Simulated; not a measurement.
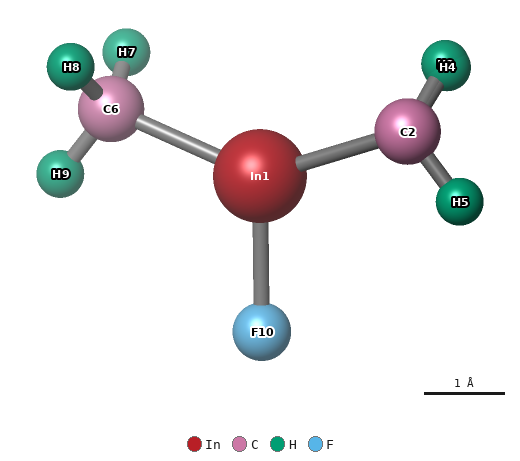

Figure 1. The input geometry (ball-and-stick view, seen at a tilt; atoms are numbered from 1 in the order of the input). Sticks mark near contacts.

## Single-point calculation, with input and output: C₂H₆FIn

The run: single-point calculation of C₂H₆FIn. Method and program: RKS wPBEh/STO-3G.

Some settings of this run were made unusual or wrong on purpose. The geometry comes from this level: B3LYP-D4/def2-SVP. Figures and captions count atoms from 1; the log counts them from 0 in places.

### Input
```yaml
crystal:
  periodic: [false, false, false]
  atoms:
    - {symbol: In, position_ang: [-0.223763, -0.383664, 0.001628]}
    - {symbol: C, position_ang: [1.902632, -0.796770, -0.003479]}
    - {symbol: H, position_ang: [2.385690, -0.247113, -0.855972]}
    - {symbol: H, position_ang: [2.385690, -0.297113, -0.855972]}
    - {symbol: H, position_ang: [2.047993, -1.883084, -0.076875]}
    - {symbol: C, position_ang: [-1.630300, 1.263654, 0.002397]}
    - {symbol: H, position_ang: [-1.537903, 1.832033, -0.935057]}
    - {symbol: H, position_ang: [-1.426563, 1.939061, 0.846191]}
    - {symbol: H, position_ang: [-2.646758, 0.856136, 0.087955]}
    - {symbol: F, position_ang: [-1.227614, -2.105182, 0.006043]}
basis:
  gaussian: {orbitals: STO-3G}
hamiltonian: {xc: {name: wPBEh}}
scf: {lower_state_search: full}
output: {forces: true}
```

Command:
```bash
dft run in.yaml --threads 4 --pin off --events-out ev --progress --plain --max-ram 3916MiB
```

### The program's output
```
Functional definition: wPBEh
  name "wPBEh"
  cite "Heyd, Scuseria & Ernzerhof, J. Chem. Phys. 118, 8207 (2003) doi:10.1063/1.1564060"
  cite "Krukau, Vydrov, Izmaylov & Scuseria, J. Chem. Phys. 125, 224106 (2006) doi:10.1063/1.2404663"
  cite "Heyd & Scuseria, J. Chem. Phys. 120, 7274 (2004) doi:10.1063/1.1668634"
  cite "Ernzerhof & Perdew, J. Chem. Phys. 109, 3313 (1998) doi:10.1063/1.476928"
  cite "Perdew, Burke & Ernzerhof, Phys. Rev. Lett. 77, 3865 (1996) doi:10.1103/PhysRevLett.77.3865"
  parent pbe
  parameter a = 0.25
  parameter omega = 0.11/bohr
  exchange = wpbe_x - a*pbe_x_sr(omega) + a*exact_x_sr(omega)
  correlation = pbe_c
653 factors; integrals over basis functions are off by at most 4.1e-5 eV
75 factors; integrals over basis functions are off by at most 2.0e-7 eV
mean field evaluation 1: about -159241.9142 eV, gradient 2.3e1 eV
mean field evaluation 2: about -159241.8491 eV, gradient 2.3e1 eV
mean field evaluation 4: about -159243.5849 eV, gradient 1.5e1 eV
mean field evaluation 8: about -159244.4874 eV, gradient 4.5e-2 eV
mean field -159244.48328072 eV, -5852.1268207789 hartree, gradient 5.1e-5 eV, S^2 0.000000; 0 other end points of the search recorded, 0 dependent functions left out
the calculation of the forces begins
reference -159244.48330402 eV, -5852.1268216353 hartree; 38, 38 occupied and 10, 10 virtual orbitals, 653 factors
Total energy: -159244.48330402 eV, -5852.1268216353 hartree
Atom 0 at    -0.223763    -0.383664     0.001628 Å, force     0.840307    -0.655967    -0.687786 eV/Å
Atom 1 at     1.902632    -0.796770    -0.003479 Å, force   -10.411880    -5.374820    13.008879 eV/Å
Atom 2 at     2.385690    -0.247113    -0.855972 Å, force     6.679373  5752.575502    -6.213001 eV/Å
Atom 3 at     2.385690    -0.297113    -0.855972 Å, force    -0.803903 -5747.274679    -4.772918 eV/Å
Atom 4 at     2.047993    -1.883084    -0.076875 Å, force     1.362753     0.307957    -1.649140 eV/Å
Atom 5 at    -1.630300     1.263654     0.002397 Å, force     1.596230    -1.565402     0.020873 eV/Å
Atom 6 at    -1.537903     1.832033    -0.935057 Å, force    -0.216275    -0.014024     0.289186 eV/Å
Atom 7 at    -1.426563     1.939061     0.846191 Å, force    -0.258010    -0.039434    -0.243675 eV/Å
Atom 8 at    -2.646758     0.856136     0.087955 Å, force     0.100434     0.323041    -0.016465 eV/Å
Atom 9 at    -1.227614    -2.105182     0.006043 Å, force     1.110972     1.717825     0.264047 eV/Å
Dipole moment:     0.203518     0.115957    -0.265112 e Å
```

### What the run reported

- outcome: converged
- total energy: −159244.4833 eV
- SCF solution under orbital rotations: stable
- largest force (length of the vector): 5752.583 eV/Å
- dipole moment: 1.70 D
- hardware: 4 threads of Intel Xeon @ 2.50GHz, 180 GiB of memory available, shared host
- wall time: 2 s (CPU time 6 s)
- peak memory: 0.36 GiB

### Diagnosis

The input was spoiled on purpose: two atoms are placed far too close. The run converged all the same; its numbers are those of the faulty input and shouldn't be used.
